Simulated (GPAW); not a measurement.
## Electronic structure of SiO₂ in real space

```xyz
48
Lattice="4.7192 0.0000 0.0000 0.0000 9.4325 0.0000 0.0000 0.0000 14.7256" Properties=species:S:1:pos:R:3 pbc="T T T"
Si    3.5394    2.3581    6.4317
Si    1.1798    7.0744    6.4317
Si    1.1798    2.3581   13.7945
Si    3.5394    7.0744   13.7945
Si    2.3596    0.0000    2.7503
Si    0.0000    4.7163    2.7503
Si    0.0000    0.0000   10.1131
Si    2.3596    4.7163   10.1131
Si    0.0000    0.0000    4.6125
Si    2.3596    4.7163    4.6125
Si    2.3596    0.0000   11.9753
Si    0.0000    4.7163   11.9753
Si    3.5394    2.3581    0.9311
Si    1.1798    7.0744    0.9311
Si    1.1798    2.3581    8.2939
Si    3.5394    7.0744    8.2939
O     1.1798    0.5984    3.6814
O     3.5394    5.3147    3.6814
O     3.5394    0.5984   11.0442
O     1.1798    5.3147   11.0442
O     1.1798    4.1179    3.6814
O     3.5394    8.8341    3.6814
O     3.5394    4.1179   11.0442
O     1.1798    8.8341   11.0442
O     2.3596    2.9565    0.0000
O     0.0000    7.6728    0.0000
O     0.0000    2.9565    7.3628
O     2.3596    7.6728    7.3628
O     0.0000    1.7597    0.0000
O     2.3596    6.4760    0.0000
O     2.3596    1.7597    7.3628
O     0.0000    6.4760    7.3628
O     2.9495    3.5372    5.5221
O     0.5899    8.2534    5.5221
O     0.5899    3.5372   12.8849
O     2.9495    8.2534   12.8849
O     2.9495    1.1791    1.8407
O     0.5899    5.8953    1.8407
O     0.5899    1.1791    9.2035
O     2.9495    5.8953    9.2035
O     4.1293    3.5372    1.8407
O     1.7697    8.2534    1.8407
O     1.7697    3.5372    9.2035
O     4.1293    8.2534    9.2035
O     4.1293    1.1791    5.5221
O     1.7697    5.8953    5.5221
O     1.7697    1.1791   12.8849
O     4.1293    5.8953   12.8849
```

Space group Fddd; a structure from a database of computed crystals, not necessarily the ambient phase; not relaxed (largest force 0.7 eV/Å); computed pressure about 8 GPa in this cell.

These are results of Kohn-Sham DFT of a periodic cell, PBE, GPAW PAW data sets (gpaw-data 1.2.1) (GPAW 26.7.0), not measurements.

Core electrons are frozen (PAW), and the valence fields are smoothed inside the atomic spheres.

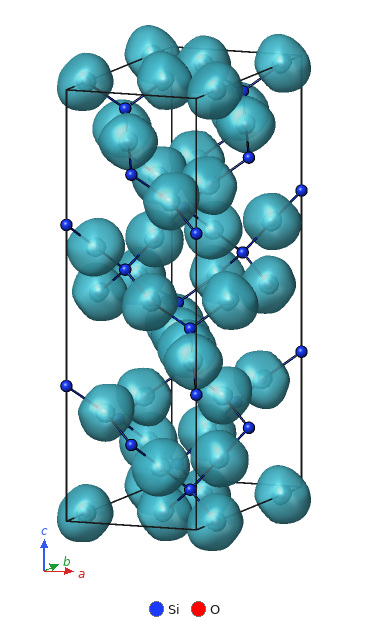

Figure 1. Isosurface of the ELF at 0.65 (cyan), seen slightly off an axis. Core shells and regions of very low density are left out. Sticks mark near contacts.

What do the ELF domains correspond to?

Answer. At this value the surface marks out 32 regions on O in which the atom's valence shell and bonds are merged, counted in one cell of 48 atoms. Regions shared between cells count once. Along the contacts the grid gives the following. Si–O (1.60 Å): the ELF peaks at about 0.85 between the atoms (a polar covalent bond).

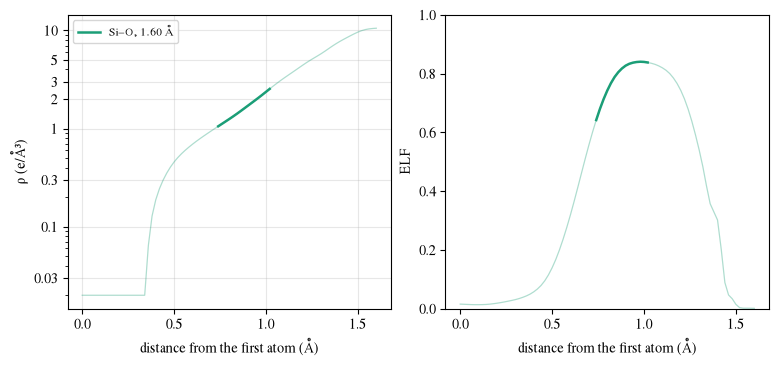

Figure 2. Valence charge density (pseudo) and ELF along straight lines between neighbouring atoms. Thin, pale parts lie inside the atomic spheres.

What can be read from the curves?

Answer. Si–O (1.60 Å): ρ is about 1.2 e/Å³ halfway; the ELF peaks at about 0.85 between the atoms (a polar covalent bond).

Does the calculation make it a metal, or give it a gap?

Answer. It is gapped, with a Kohn–Sham gap of 5.8 eV on the k-point mesh (the band edges may lie off the mesh, which would make the gap smaller).

Run time: the PBE single point behind this (12 atoms in its input) took 8.7 min of wall time on 4 MPI ranks of Intel Xeon Platinum 8375C (Ice Lake). The host was shared, so the time is rough.
